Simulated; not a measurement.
**Formation energy and levels of the interstitial F_i (void) in SrO (Fm-3m)**

Charge states of F_i (void) in SrO (Fm-3m), set against the band edges. Model: a cell of 54 host atoms with 1 F put in.

Method: place-levels on r2SCAN runs: charge-transition levels and formation energies with image-charge correction and potential alignment at the atomic sites; PAW set soft_1.

## 1. Set-up

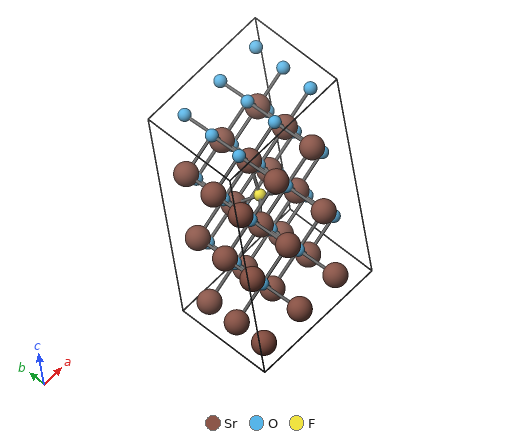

Start, viewed slightly off an axis; strontium brown, oxygen blue, fluorine yellow. Bonds to atoms that aren't drawn are left out.

The cell holds 55 atoms: 27 Sr, 27 O and 1 F. Cell: a = 10.947 Å, b = 10.947 Å, c = 10.947 Å, α = 60.0°, β = 60.0°, γ = 60.0°. It derives from SrO (space group Fm-3m). Nearest the centre at fractional (0.250, 0.250, 0.917): F55 at 0.00 Å, O26 at 2.23 Å, Sr1 at 2.23 Å, Sr11 at 2.23 Å, O20 at 2.23 Å, Sr23 at 2.23 Å, O8 at 2.23 Å, O30 at 2.23 Å.

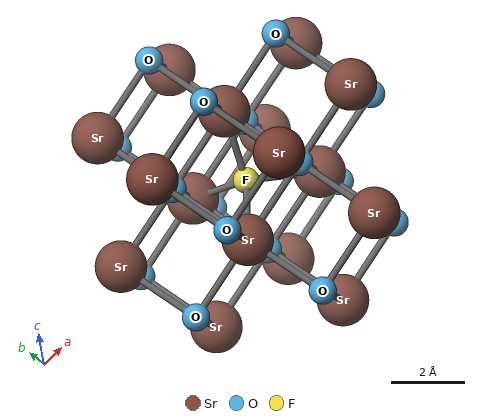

The atoms within 5 Å of the centre.

Known beforehand: the electronic dielectric constant, 3.86, and the static one, 21.43, computed on the host (DFPT, PBEsol, on the r2SCAN cell), and a cell off the functional's own equilibrium shifts the ionic part.

The cell's shortest repeat is 10.9 Å.

## 2. Charge states

Levels follow from differences of total energies between charge states, each relaxed by itself.

Random displacements of about 0.05 Å break the site symmetry at the start, so that the relaxation can reach a distorted minimum if there is one. Forces are taken at one point at (¼, ¼, ¼). The cell holds 1 electron more than the neutral one, with a uniform background that keeps it neutral on the whole.

The sampling was tested on the host first: at the k-points planned (1x1x1 shifted 0.25 0.25 0.25) its energy lies 0.003 eV an atom from the dense-mesh value, under the bound of 0.02 eV set for this test; that bounds the host's error, not the defect's.

One state's input; the others differ in charge, spin, start and seed, and in occupations where the table says so.

qm1.relax/input.yaml

```yaml
crystal:
  lattice:
    - [0.0, 7.74040792, 7.74040792]
    - [7.74040792, 0.0, 7.74040792]
    - [7.74040792, 7.74040792, 0.0]
  atoms:
    - { symbol: Sr, position: [0.16666667, 0.16666667, 0.16666667] }
    - { symbol: O, position: [0.0, 0.0, 0.0] }
[... 1 atom line left out ...]
    - { symbol: O, position: [0.0, 0.0, 0.33333333] }
    - { symbol: Sr, position: [0.16666667, 0.16666667, 0.83333333] }
[... 1 atom line left out ...]
    - { symbol: Sr, position: [0.16666667, 0.5, 0.16666667] }
    - { symbol: O, position: [0.0, 0.33333333, 0.0] }
[... 1 atom line left out ...]
    - { symbol: O, position: [0.0, 0.33333333, 0.33333333] }
    - { symbol: Sr, position: [0.16666667, 0.5, 0.83333333] }
[... 2 atom lines left out ...]
    - { symbol: O, position: [0.0, 0.66666667, 0.0] }
[... 4 atom lines left out ...]
    - { symbol: Sr, position: [0.5, 0.16666667, 0.16666667] }
    - { symbol: O, position: [0.33333333, 0.0, 0.0] }
[... 1 atom line left out ...]
    - { symbol: O, position: [0.33333333, 0.0, 0.33333333] }
    - { symbol: Sr, position: [0.5, 0.16666667, 0.83333333] }
[... 2 atom lines left out ...]
    - { symbol: O, position: [0.33333333, 0.33333333, 0.0] }
[... 2 atom lines left out ...]
    - { symbol: Sr, position: [0.5, 0.5, 0.83333333] }
    - { symbol: O, position: [0.33333333, 0.33333333, 0.66666667] }
    - { symbol: Sr, position: [0.5, 0.83333333, 0.16666667] }
[... 6 atom lines left out ...]
    - { symbol: O, position: [0.66666667, 0.0, 0.0] }
[... 4 atom lines left out ...]
    - { symbol: Sr, position: [0.83333333, 0.5, 0.16666667] }
[... 4 atom lines left out ...]
    - { symbol: O, position: [0.66666667, 0.33333333, 0.66666667] }
[... 6 atom lines left out ...]
    - { symbol: F, position: [0.25, 0.25, 0.916667] }
  host:
    repeats: [3, 3, 3]
    atoms:
      - { symbol: Sr, position: [0.5, 0.5, 0.5] }
      - { symbol: O, position: [0.0, 0.0, 0.0] }
total_charge: -1
basis:
  ecutwfc: 500
  xc_grid: 2
hamiltonian:
  xc: r2scan
  pseudopotentials: { kind: paw, paw: { folder: soft_1 } }
kpoints:
  mp_grid: { grid: [1, 1, 1], shift: [0.25, 0.25, 0.25] }
scf:
  occupations: { method: fixed }
  max_iter: 100
output:
  forces: true
  charged_corrections:
    epsilon: 3.86
    static_epsilon: 21.43
    defect_position: [0.25, 0.25, 0.916667]
relax:
  f_tol: 0.02
  max_steps: 80
  random_displacement: { amplitude: 0.05, seed: 4597 }
checkpoint:
  write: "../qm1.relax.run"
  compress: false
  write_wavefunctions: true
  write_every: 100000
```

Command:

```
> dft run input.yaml --threads 4 --pin off --max-ram 7536MiB --backend cpu --events-out ev --progress --plain --runs-dir out
```

Defect states can disperse in a cell of this size, so the energy is taken again at a 2×2×2 shifted mesh, on the relaxed structure.

The run of this state that the levels use, under r2SCAN:

qm1.point/input.yaml

```yaml
crystal:
  checkpoint: "../qm1.relax.run"
  host: checkpoint
total_charge: -1
basis:
  ecutwfc: 500
  xc_grid: 2
hamiltonian:
  xc: r2scan
  pseudopotentials: { kind: paw, paw: { folder: soft_1 } }
kpoints:
  mp_grid: { grid: [2, 2, 2], shift: [0.5, 0.5, 0.5] }
scf:
  occupations: { method: fermi_dirac, width: 0.01 }
  max_iter: 100
output:
  forces: true
  eigenvalues: true
  charged_corrections:
    epsilon: 3.86
    static_epsilon: 21.43
    defect_position: [0.25, 0.25, 0.916667]
  eigenstates: { localisation: true }
  populations: true
  band_densities: [{ bands: [v1, v1] }, { bands: [c1, c1] }]
  write_density: true
  write_potential: true
  volumetric_format: npy
checkpoint:
  read: "../qm1.relax.run"
  write: "../qm1.point.run"
  compress: false
  write_wavefunctions: false
  write_every: 100000
```

Relaxations under r2SCAN at one point at (¼, ¼, ¼); times on 4 threads of Arm Neoverse V2, shared host:

| charge | moment (μB) | occupations | outcome | steps | largest displacement against the far atoms (Å) | time |
| --- | --- | --- | --- | --- | --- | --- |
| −1 | 0 | fixed | converged | 5 | 0.31 | 97 s |
| 0 | 1 | fixed | converged | 10 | 0.39 | 7.7 min |

Single points under r2SCAN at a 2×2×2 shifted mesh; times on 4 threads of Arm Neoverse V2, shared host:

| charge | moment (μB) | occupations | outcome | time |
| --- | --- | --- | --- | --- |
| −1 | 0 | fermi-dirac | converged | 1.8 min |
| 0 | 1 | fermi-dirac | converged | 4.4 min |

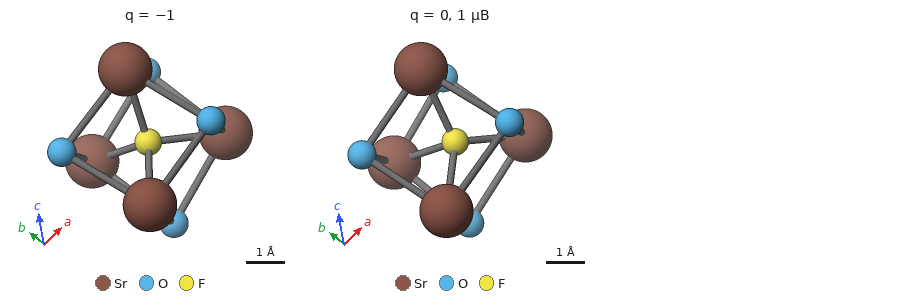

The structures near the centre after relaxation with r2SCAN, by charge.

Distances (Å) from F55 to the nearest atoms after relaxation with r2SCAN:

| charge | moment (μB) | 1. | 2. | 3. | 4. | 5. | 6. |
| --- | --- | --- | --- | --- | --- | --- | --- |
| −1 | 0 | Sr 2.27 | Sr 2.27 | Sr 2.27 | Sr 2.27 | O 2.54 | O 2.54 |
| 0 | 1 | O 2.20 | Sr 2.27 | Sr 2.28 | Sr 2.28 | Sr 2.49 | O 2.61 |

## 3. Placing the levels, r2SCAN

A charged cell interacts with its images and the background, and its potential has another zero than the host's. place-levels removes the first by a point-charge model, screened by the static dielectric constant since the ions have relaxed around the charge, and the second by comparing potentials at atoms far from the defect.

The host is a run of the defect-free crystal in the same cutoffs, grids and k-points, so that basis and sampling errors cancel in part in the differences. Its band edges come from a run of the primitive cell that searches the zone for them. Chemical potentials are energies per atom of F (F2 molecule), run with the same functional and cutoff.

levels.point.yaml

```yaml
host:
  run: host.point.run
  levels_from: { run: edges.point.run }
states: [qm1.point.run, q0_M1.point.run]
geometry_from:
  qm1.point.run: qm1.relax.run
  q0_M1.point.run: q0_M1.relax.run
chemical_potentials:
  F:
    energy: -806.862156
    dataset: "<sha256 of the dataset>"
epsilon: 3.86
static_epsilon: 21.43
vertical:
  - { from: qm1.point.run, to: qm1.point_neutral.run }
```

Command:

```
> dft place-levels levels.point.yaml -- --threads 4 --pin off --max-ram 7536MiB
```

Numbers of over 12 decimals in the logs are rounded to 6 here.

The program printed:

```text
[... repeated set-up lines and file paths are left out, and long positions are rounded to six places ...]
(0/-1) 0.321 eV above the valence edge, 3.478 eV under the conduction edge
formation energy of charge 0: -0.911 eV with the Fermi level at the valence edge
formation energy of charge -1: -0.589 eV with the Fermi level at the valence edge
vertical -1 to 0: no energy, since no alignment is typed
  the change from vertical[0].from (qm1.point.run) to vertical[0].to (qm1.point_neutral.run): by its potential at epsilon 3.86 it stands at 0.338 0.338 0.005, with an rms radius of about 4.0 Å (2.3 2.3 2.3 Å across the planes of the cell's vectors); [...]
  edges by r2scan of host.levels_from (edges.point.run), its mesh sampled to repeats of 32.84 Å (the valence edge +0.086 eV and the conduction edge -0.223 eV from those of the host's own run), gap 3.799 eV; the host is sampled to repeats of 21.89 Å
  the defect's cells are sampled to repeats of 21.89 Å, like sampling
  charge 0: +0.000 eV for its dipole among its images, +0.000 omitted
  charge -1: -112230.8828 eV with its correction of +0.036 eV, at epsilon 21.43, aligned at sites: +0.0634 eV, mean over 22 atomic sites at or beyond 5.47 Å from the defect at [0.2500, 0.2500, 0.9167], with +0.000000 for the charge's moments and without [...]
  of states[1] (q0_M1.point.run): its displacements don't fall off away from the defect: farther atoms stand 0.02 Å off the host's places. [...]
  of states[0] (qm1.point.run): it parts from the run at its places by a charge that spreads by about 2.3 Å along one vector (1.5 Å or more is wide), by its potential at epsilon 3.86, taken for that of held ions (one typed too small widens it), where the cell [...]
  of vertical[0].from (qm1.point.run): its displacements don't fall off away from the defect: farther atoms stand 0.024 Å off the host's places. [...]
  vertical[0].to (qm1.point_neutral.run): levels filled in part (TS 0.014 eV): its energy is of no whole electron's
  of vertical[0].to (qm1.point_neutral.run): its displacements don't fall off away from the defect: farther atoms stand 0.024 Å off the host's places. [...]
```

It took 0.21 s on 4 threads of Arm Neoverse V2, shared host.

Levels between the charges placed, in eV above the valence top:

|  | gap (eV) | (0/−1) |
| --- | --- | --- |
| r2SCAN | 3.80 | 0.32 |

Corrections by state:

| charge | moment (μB) | image terms and alignment (eV) | band filling (eV) | ε used | over the lowest of its charge, as the program ranks them, band filling apart (eV) |
| --- | --- | --- | --- | --- | --- |
| 0 | 1.0 | 0.000 | - | - | 0.000 |
| −1 | 0.0 | 0.036 | - | 21.43 | 0.000 |

The charged structures listed were also run neutral, and place-levels reads from each pair, by the potential or the spins, how wide the charge is by which they differ; that can be the carrier of either run.

| charge | rms radius (Å) | spread where it is widest against the cell (Å) | wide from (Å) | reading |
| --- | --- | --- | --- | --- |
| −1 | 4.0 | 2.29 | 1.55 | wide |

The neutral runs of these pairs need not share the spin of the lowest neutral state, and very wide values only mean spread over the cell.

From the program's caveats on the states, each cut to its opening words:

- charge 0 (1 μB): its displacements don't fall off away from the defect: farther atoms stand 0.02 Å off the host's places
- charge 0 (1 μB): flagged: stability check not made
- charge −1: it parts from the run at its places by a charge that spreads by about 2.3 Å along one vector (1.5 Å or more is wide), by its potential at epsilon 3.86, taken [...]
- charge −1: its displacements don't fall off away from the defect: farther atoms stand 0.024 Å off the host's places

The host's formation energy from the elements is -2.976 eV per atom; it sets how far the chemical potentials can move.

Limit set by the element alone; other compounds of these elements are not counted. Chemical potentials from the elements' reference states: O 0.00 eV, Sr -5.95 eV, F 0.00 eV. Formation energy by charge state (O-rich; gap 3.80 eV):

| charge | at valence top (eV) | at conduction bottom (eV) | correction included (eV) |
| --- | --- | --- | --- |
| 0 | -0.91 | -0.91 | 0.00 |
| −1 | -0.59 | -4.39 | 0.04 |

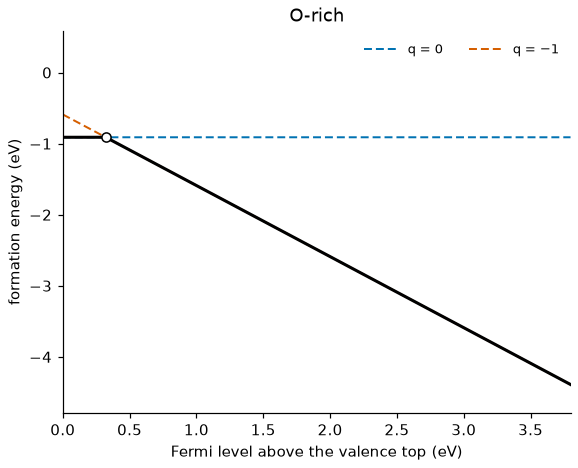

Formation energy against Fermi level; the thick line follows the lowest charge state and circles mark the transition levels.

Limit set by the element alone; other compounds of these elements are not counted. Chemical potentials from the elements' reference states: Sr 0.00 eV, O -5.95 eV, F 0.00 eV. Formation energy by charge state (Sr-rich; gap 3.80 eV):

| charge | at valence top (eV) | at conduction bottom (eV) | correction included (eV) |
| --- | --- | --- | --- |
| 0 | -0.91 | -0.91 | 0.00 |
| −1 | -0.59 | -4.39 | 0.04 |

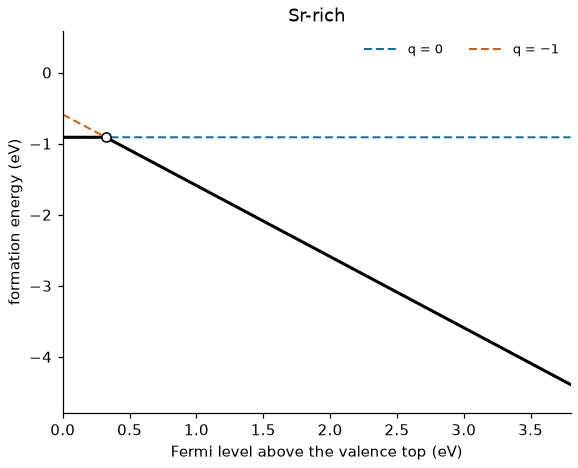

Formation energy against Fermi level; the thick line follows the lowest charge state and circles mark the transition levels.

## 4. Effect of the sampling

The relaxations' own energies give the levels at their sampling, for comparison.

levels.relax_mesh.yaml

```yaml
host:
  run: host.relax.run
  levels_from: { run: edges.relax.run }
states: [qm1.relax.run, q0_M1.relax.run]
chemical_potentials:
  F:
    energy: -806.862156
    dataset: "<sha256 of the dataset>"
```

Command:

```
> dft place-levels levels.relax_mesh.yaml -- --threads 4 --pin off --max-ram 7536MiB
```

The program printed:

```text
(0/-1) 0.347 eV above the valence edge, 3.451 eV under the conduction edge
formation energy of charge 0: -0.954 eV with the Fermi level at the valence edge
formation energy of charge -1: -0.606 eV with the Fermi level at the valence edge
  edges by r2scan of host.levels_from (edges.relax.run), its mesh sampled to repeats of 32.84 Å (the valence edge +0.075 eV and the conduction edge -0.477 eV from those of the host's own run), gap 3.799 eV; the host is sampled to repeats of 10.95 Å
[... the lines on each state left out ...]
```

Elapsed: 0.1 s, on 4 threads.

Levels between neighbouring charges, in eV above the valence top:

|  | gap (eV) | (0/−1) |
| --- | --- | --- |
| one point at (¼, ¼, ¼) | 3.80 | 0.35 |
| a 2×2×2 shifted mesh | 3.80 | 0.32 |

Going from one point at (¼, ¼, ¼) to a 2×2×2 shifted mesh moves the levels that carry no band-filling term by up to 0.03 eV and formation energies against the elements by up to 0.04 eV.

## 5. Results

* gap of the host: 3.80 eV (r2SCAN)
* level (0/minus 1): 0.32 eV above the valence top
* lowest of the charges placed, just above the valence top (0.02 eV): 0
* lowest of the charges placed, just below the conduction bottom (0.02 eV): −1
* lowest formation energy at mid-gap of the charges run, O-rich: -2.49 eV
* lowest formation energy at mid-gap of the charges run, Sr-rich: -2.49 eV

**Reading.** Of the charges placed (−1 and 0), the lowest changes at 0.32 eV (0/−1) above the valence top, in a gap of 3.80 eV. Charges above 0 and below −1 were not placed, so these runs say nothing of levels that involve them. States placed: 0 at 1 μB; −1 at 0 μB. Other spin states or structures, where not listed, weren't placed. F is taken at its element; compounds, which aren't counted here, bound the chemical potentials and would shift these formation energies. The lowest formation energy (O-rich and Sr-rich) is negative across the gap, so the defect would form by itself: these chemical potentials lie beyond what competing compounds allow, or the host is unstable against it. Going from one point at (¼, ¼, ¼) to a 2×2×2 shifted mesh moves the levels that carry no band-filling term by up to 0.03 eV and formation energies against the elements by up to 0.04 eV. Keep in mind: r2SCAN makes the gap too small and tends to spread out bound carriers; where a gas molecule sets a chemical potential or the host's formation energy, its binding is uncorrected.

[Logs are printed without paths, hosts, clocks, repeated set-up lines and the standing remarks that a program may print on its own settings, such as how far it seeks lower states.]

[Hosts, paths, dates, database ids (printed as entryN), source tags and the programs' standing remarks are cut or masked in the printed files.]

[Where a table of states has a column of steps, it counts the stored structures, which are thinned; the runs took as many ionic steps or more.]

[A defect's name tells the site on which it was built; relaxed atoms can leave that site.]

[For some hosts the program warned that the k-mesh of the response run may be too coarse for force constants and the static dielectric constant; such warnings are not shown here.]
